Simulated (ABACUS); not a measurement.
# Run report: C, band-structure run

The run: band-structure run of C (Fd-3m, 2 atoms in the cell). Method and program: Kohn-Sham DFT of a periodic cell, B86bPBE, PseudoDojo NC SR 0.4.1 PBE standard, no spin polarisation (ABACUS 3.10.1).

The structure derives from an entry of the Crystallography Open Database. It belongs to a series of runs on one base structure; here: bands on the converged density.

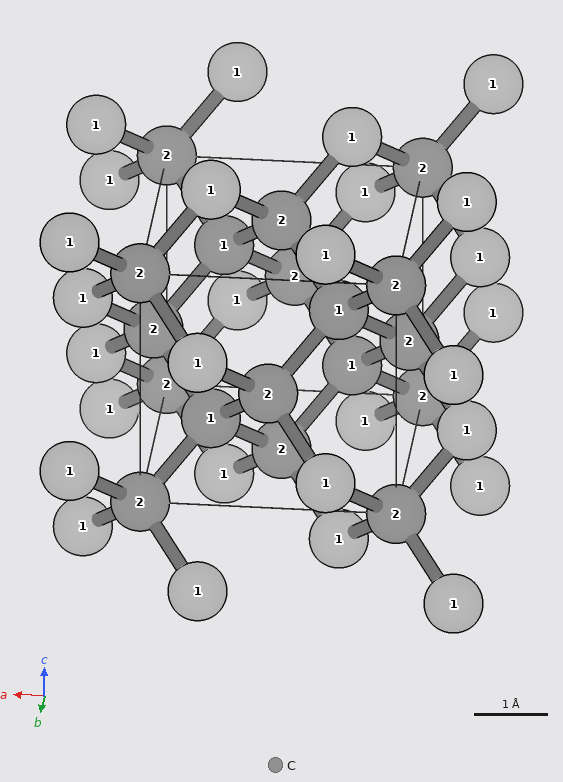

*The structure as given in the input (ball-and-stick view of the cell 4 times as large as that of the calculation, set on its symmetry axes, seen at an oblique angle; neighbours outside the cell are drawn fainter; atoms are numbered from 1 in the order of the input).*

Input:
```
INPUT_PARAMETERS
suffix              C
calculation         nscf
basis_type          pw
pseudo_dir          ./
symmetry            -1
dft_functional      GGA_X_B86_MGC+GGA_C_PBE
ecutwfc             82.0
pseudo_rcut         10
nspin               1
nbands              14
ks_solver           dav
smearing_method     fd
smearing_sigma      0.00367493
scf_thr             1e-08
scf_nmax            100
mixing_type         broyden
mixing_beta         0.7
init_chg            file
pw_diag_thr         1e-07
out_band            1
kpar                4
```

File STRU:
```
ATOMIC_SPECIES
C 12.0110 C.upf

LATTICE_CONSTANT
1.8897261246

LATTICE_VECTORS
0.0000000000 1.7833700000 1.7833700000
1.7833700000 0.0000000000 1.7833700000
1.7833700000 1.7833700000 0.0000000000

ATOMIC_POSITIONS
Direct

C
0.0
2
0.2500000000 0.2500000000 0.2500000000 1 1 1
0.0000000000 0.0000000000 0.0000000000 1 1 1
```

File KPT:
```
K_POINTS
12
Line
0.00000000 0.00000000 0.00000000 10 // G
0.50000000 0.00000000 0.50000000 10 // X
0.50000000 0.25000000 0.75000000 10 // W
0.37500000 0.37500000 0.75000000 10 // K
0.00000000 0.00000000 0.00000000 10 // G
0.50000000 0.50000000 0.50000000 10 // L
0.62500000 0.25000000 0.62500000 10 // U
0.50000000 0.25000000 0.75000000 10 // W
0.50000000 0.50000000 0.50000000 10 // L
0.37500000 0.37500000 0.75000000 1 // K
0.62500000 0.25000000 0.62500000 10 // U
0.50000000 0.00000000 0.50000000 1 // X
```

Machine: 4 threads of AMD EPYC (Zen 5), 16 GiB of memory available, shared host.

Launch command:
```bash
OMP_NUM_THREADS=1 mpirun -np 4 abacus > log
```

What the program printed:
```
ABACUS v3.10.1

               Atomic-orbital Based Ab-initio Computation at UStc

 ------------------------------------------------------------------------------------

 READING GENERAL INFORMATION
                           global_out_dir = OUT.C/
                           global_in_card = INPUT
                               pseudo_dir = ./
                              orbital_dir =
                                    DSIZE = 4
                                    GSIZE = 1

 READING UNITCELL INFORMATION
                                    ntype = 1
                  lattice constant (Bohr) = 1.88973
              lattice constant (Angstrom) = 1

 READING ATOM TYPE 1
                               atom label = C
                      L=0, number of zeta = 1
                      L=1, number of zeta = 1
                      L=2, number of zeta = 1
             number of atom for this type = 2

                        TOTAL ATOM NUMBER = 2
DIRECT COORDINATES
    atom                   x                   y                   z     mag                  vx                  vy                  vz
taud_C1            0.2500000000        0.2500000000        0.2500000000  0.0000        0.0000000000        0.0000000000        0.0000000000
taud_C2            0.0000000000        0.0000000000        0.0000000000  0.0000        0.0000000000        0.0000000000        0.0000000000

                          Volume (Bohr^3) = 76.551
                             Volume (A^3) = 11.3437

 Lattice vectors: (Cartesian coordinate: in unit of a_0)
                   +0            +1.78337            +1.78337
             +1.78337                  +0            +1.78337
             +1.78337            +1.78337                  +0
 Reciprocal vectors: (Cartesian coordinate: in unit of 2 pi/a_0)
            -0.280368           +0.280368           +0.280368
            +0.280368           -0.280368           +0.280368
            +0.280368           +0.280368           -0.280368
 The esolver type has been set to : ksdft_pw

                PAO radial cut off (Bohr) = 10

 Read in pseudopotential file is C.upf
                     pseudopotential type = NC
          exchange-correlation functional = PBE
                 nonlocal core correction = 1
                        valence electrons = 4
                                     lmax = 1
                           number of zeta = 2
                     number of projectors = 4
                           L of projector = 0
                           L of projector = 0
                           L of projector = 1
                           L of projector = 1
 XC functional updated to : GGA_X_B86_MGC+GGA_C_PBE
          exchange-correlation functional = GGA_X_B86_MGC+GGA_C_PBE
     initial pseudo atomic orbital number = 8

 SETUP THE ELECTRONS NUMBER
             electron number of element C = 4
       total electron number of element C = 8
            AUTOSET number of electrons:  = 8
                           occupied bands = 4
                                   NBANDS = 14
                                   NLOCAL = 18

 SETUP THE PLANE WAVE BASIS
 energy cutoff for charge/potential (unit:Ry) = 328
            fft grid for charge/potential = [ 27, 27, 27 ]
                        fft grid division = [ 1, 1, 1 ]
        big fft grid for charge/potential = [ 27, 27, 27 ]
                                     nbxx = 19683
                                     nrxx = 19683

 SETUP PLANE WAVES FOR CHARGE/POTENTIAL
                    number of plane waves = 7727
                         number of sticks = 511

 PARALLEL PW FOR CHARGE/POTENTIAL
     PROC   COLUMNS(POT)             PW
        1            511           7727
 --------------- sum -------------------
        1            511           7727
                            number of |g| = 128
                                  max |g| = 29.556
                                  min |g| = 0

----------- Double Check Mixing Parameters Begin ------------
mixing_type: broyden
mixing_beta: 0.7
mixing_gg0: 1
mixing_gg0_min: 0.1
mixing_ndim: 8
----------- Double Check Mixing Parameters End ------------

 SETUP K-POINTS
                                    nspin = 1
                                   nkstot = 102
K-POINTS DIRECT COORDINATES
 KPOINTS    DIRECT_X    DIRECT_Y    DIRECT_Z  WEIGHT
       1  0.00000000  0.00000000  0.00000000  1.0000
       2  0.05000000  0.00000000  0.05000000  1.0000
       3  0.10000000  0.00000000  0.10000000  1.0000
       4  0.15000000  0.00000000  0.15000000  1.0000
       5  0.20000000  0.00000000  0.20000000  1.0000
       6  0.25000000  0.00000000  0.25000000  1.0000
       7  0.30000000  0.00000000  0.30000000  1.0000
       8  0.35000000  0.00000000  0.35000000  1.0000
       9  0.40000000  0.00000000  0.40000000  1.0000
      10  0.45000000  0.00000000  0.45000000  1.0000
      11  0.50000000  0.00000000  0.50000000  1.0000
      12  0.50000000  0.02500000  0.52500000  1.0000
      13  0.50000000  0.05000000  0.55000000  1.0000
      14  0.50000000  0.07500000  0.57500000  1.0000
      15  0.50000000  0.10000000  0.60000000  1.0000
      16  0.50000000  0.12500000  0.62500000  1.0000
      17  0.50000000  0.15000000  0.65000000  1.0000
      18  0.50000000  0.17500000  0.67500000  1.0000
      19  0.50000000  0.20000000  0.70000000  1.0000
      20  0.50000000  0.22500000  0.72500000  1.0000
      21  0.50000000  0.25000000  0.75000000  1.0000
      22  0.48750000  0.26250000  0.75000000  1.0000
      23  0.47500000  0.27500000  0.75000000  1.0000
      24  0.46250000  0.28750000  0.75000000  1.0000
      25  0.45000000  0.30000000  0.75000000  1.0000
      26  0.43750000  0.31250000  0.75000000  1.0000
      27  0.42500000  0.32500000  0.75000000  1.0000
      28  0.41250000  0.33750000  0.75000000  1.0000
      29  0.40000000  0.35000000  0.75000000  1.0000
      30  0.38750000  0.36250000  0.75000000  1.0000
[... 72 further k points ...]

           k-point number in this process = 26
       minimum distributed K point number = 25

[... K-POINTS CARTESIAN COORDINATES: 26 rows ...]

[... K-POINTS DIRECT COORDINATES: 26 rows ...]

 SETUP PLANE WAVES FOR WAVE FUNCTIONS
     energy cutoff for wavefunc (unit:Ry) = 82
              fft grid for wave functions = [ 27, 27, 27 ]
                    number of plane waves = 1363
                         number of sticks = 163

 PARALLEL PW FOR WAVE FUNCTIONS
     PROC   COLUMNS(POT)             PW
        1            163           1363
 --------------- sum -------------------
        1            163           1363

 SETUP NONLOCAL PSEUDOPOTENTIALS IN PLANE WAVE BASIS
 C non-local projectors:
 projector 1 L=0
 projector 2 L=0
 projector 3 L=1
 projector 4 L=1
      TOTAL NUMBER OF NONLOCAL PROJECTORS = 16

 Init Non-Local PseudoPotential table :
 Init Non-Local-Pseudopotential done.

                                     npwx = 982

 Make real space PAO into reciprocal space.
       max mesh points in Pseudopotential = 1001
     dq(describe PAO in reciprocal space) = 0.01
                                    max q = 1091

 number of pseudo atomic orbitals for C is 2
WARNING: norm of atomic wavefunction # 2 of atomic type C is 0.999989, renormalized

 -------------------------------------------
 NONSELF-CONSISTENT
 -------------------------------------------
                                 init_chg = file
 try to read charge from file
 Read in the charge density: OUT.C//C-CHARGE-DENSITY.restart

 PW ALGORITHM --------------- ION=   1  ELEC=   1--------------------------------
 k(1/102) Iter steps (avg)=10 threshold=1e-07
 k(2/102) Iter steps (avg)=13 threshold=1e-07
 k(3/102) Iter steps (avg)=9 threshold=1e-07
 k(4/102) Iter steps (avg)=11 threshold=1e-07
 k(5/102) Iter steps (avg)=11 threshold=1e-07
 k(6/102) Iter steps (avg)=15 threshold=1e-07
 k(7/102) Iter steps (avg)=17 threshold=1e-07
 k(8/102) Iter steps (avg)=27 threshold=1e-07
 k(9/102) Iter steps (avg)=23 threshold=1e-07
 k(10/102) Iter steps (avg)=16 threshold=1e-07
 k(11/102) Iter steps (avg)=12 threshold=1e-07
 k(12/102) Iter steps (avg)=13 threshold=1e-07
 k(13/102) Iter steps (avg)=14 threshold=1e-07
 k(14/102) Iter steps (avg)=15 threshold=1e-07
 k(15/102) Iter steps (avg)=16 threshold=1e-07
 k(16/102) Iter steps (avg)=17 threshold=1e-07
 k(17/102) Iter steps (avg)=17 threshold=1e-07
 k(18/102) Iter steps (avg)=18 threshold=1e-07
 k(19/102) Iter steps (avg)=20 threshold=1e-07
 k(20/102) Iter steps (avg)=19 threshold=1e-07
 k(21/102) Iter steps (avg)=19 threshold=1e-07
 k(22/102) Iter steps (avg)=18 threshold=1e-07
 k(23/102) Iter steps (avg)=20 threshold=1e-07
 k(24/102) Iter steps (avg)=17 threshold=1e-07
 k(25/102) Iter steps (avg)=18 threshold=1e-07
 k(26/102) Iter steps (avg)=15 threshold=1e-07
[... levels at 26 k points of this process ...]

 Density error is 0.00000000000
                          Error Threshold = 1.00000000000e-07
----------------------------------------------------------
     Energy           Rydberg                 eV
----------------------------------------------------------
 E_KohnSham     -24.1477717010       -328.5472891370
 E_KS(sigma->0) -24.1477717010       -328.5472891370
 E_Harris       -24.1477717010       -328.5472891370
 E_band         2.5288788228         34.4071615419
 E_one_elec     8.1982674942         111.5431516486
 E_Hartree      1.9425279036         26.4294480135
 E_xc           -8.7138785955        -118.5584005789
 E_Ewald        -25.5746885033       -347.9614882202
 E_entropy(-TS) -0.0000000000        -0.0000000000
 E_descf        0.0000000000         0.0000000000
 E_exx          0.0000000000         0.0000000000
 E_Fermi        1.2152981179         16.5349791718
----------------------------------------------------------

 charge density convergence is achieved
 final etot is -328.54728914 eV
 EFERMI = 16.534979172 eV

 STATE ENERGY(eV) AND OCCUPATIONS    NSPIN == 1
 1/26 kpoint (Cartesian) = 0.0000 0.0000 0.0000 (941 pws)
       1       -8.11499      0.0196078
       2        13.3405      0.0196078
       3        13.3405      0.0196078
       4        13.3405      0.0196078
       5        18.9842    1.04392e-23
       6        18.9842    1.04390e-23
       7        18.9842    1.04388e-23
       8        26.6841        0.00000
       9        32.7194        0.00000
      10        40.2462        0.00000
      11        40.2462        0.00000
      12        41.0480        0.00000
      13        41.0480        0.00000
      14        41.0480        0.00000

 2/26 kpoint (Cartesian) = 0.0000 0.028037 0.0000 (941 pws)
       1       -8.02279      0.0196078
       2        12.9732      0.0196078
       3        12.9732      0.0196078
       4        13.1140      0.0196078
       5        18.9124    4.38591e-23
       6        19.4305    1.38684e-27
       7        19.4305    1.38683e-27
       8        26.7508        0.00000
       9        32.8809        0.00000
      10        37.7266        0.00000
      11        40.3633        0.00000
      12        41.2647        0.00000
      13        41.2647        0.00000
      14        43.3028        0.00000

 3/26 kpoint (Cartesian) = 0.0000 0.056074 0.0000 (937 pws)
       1       -7.74664      0.0196078
       2        12.1184      0.0196078
       3        12.1184      0.0196078
       4        12.4702      0.0196078
       5        18.7153    2.26233e-21
       6        20.5202    4.75684e-37
       7        20.5202    4.75677e-37
       8        26.7992        0.00000
       9        33.3373        0.00000
      10        35.2282        0.00000
      11        40.7147        0.00000
      12        41.9113        0.00000
      13        41.9113        0.00000
      14        45.0514        0.00000

 4/26 kpoint (Cartesian) = 0.0000 0.084110 0.0000 (950 pws)
       1       -7.28794      0.0196078
       2        11.1102      0.0196078
       3        11.1102      0.0196078
       4        11.4892      0.0196078
       5        18.4383    5.75676e-19
       6        21.9119    3.88226e-49
       7        21.9119    3.88182e-49
       8        26.4028    3.81862e-88
       9        33.6299        0.00000
      10        34.0122        0.00000
      11        41.3003        0.00000
      12        42.9732        0.00000
      13        42.9732        0.00000
      14        46.3073        0.00000

 5/26 kpoint (Cartesian) = 0.0000 0.11215 0.0000 (966 pws)
       1       -6.64915      0.0196078
       2        10.1188      0.0196078
       3        10.1188      0.0196078
       4        10.2530      0.0196078
       5        18.1375    2.36258e-16
       6        23.4247    2.81392e-62
       7        23.4247    2.81392e-62
       8        25.2642    2.95933e-78
       9        33.2007        0.00000
      10        34.7996        0.00000
      11        42.1200        0.00000
      12        44.4117        0.00000
      13        44.4117        0.00000
      14        47.6180        0.00000

 6/26 kpoint (Cartesian) = 0.0000 0.14018 0.0000 (982 pws)
       1       -5.83412      0.0196078
       2        8.82650      0.0196078
       3        9.22107      0.0196078
       4        9.22107      0.0196078
       5        17.8649    5.50256e-14
       6        23.7064    1.00592e-64
       7        24.9651    1.17351e-75
       8        24.9651    1.17351e-75
       9        33.5550        0.00000
      10        35.5808        0.00000
      11        43.1738        0.00000
      12        46.1151        0.00000
      13        46.1151        0.00000
      14        49.2140        0.00000

[... levels at 20 further k points ...]

 --------------------------------------------
 !FINAL_ETOT_IS -328.5472891370175 eV
 --------------------------------------------

 Output bands in file: OUT.C/BANDS_1.dat
```

Key numbers:

| quantity | value |
| --- | --- |
| outcome | converged |
| space group (tolerance 0.01 Å) | Fd-3m (227) |
| electrons treated | 8 |
| Fermi energy of the self-consistent step | 16.220 eV |
| gap on the band path | 4.23 eV |
| wall time | 1.1 s (CPU time 4.2 s) |
| peak memory | 0.36 GiB |
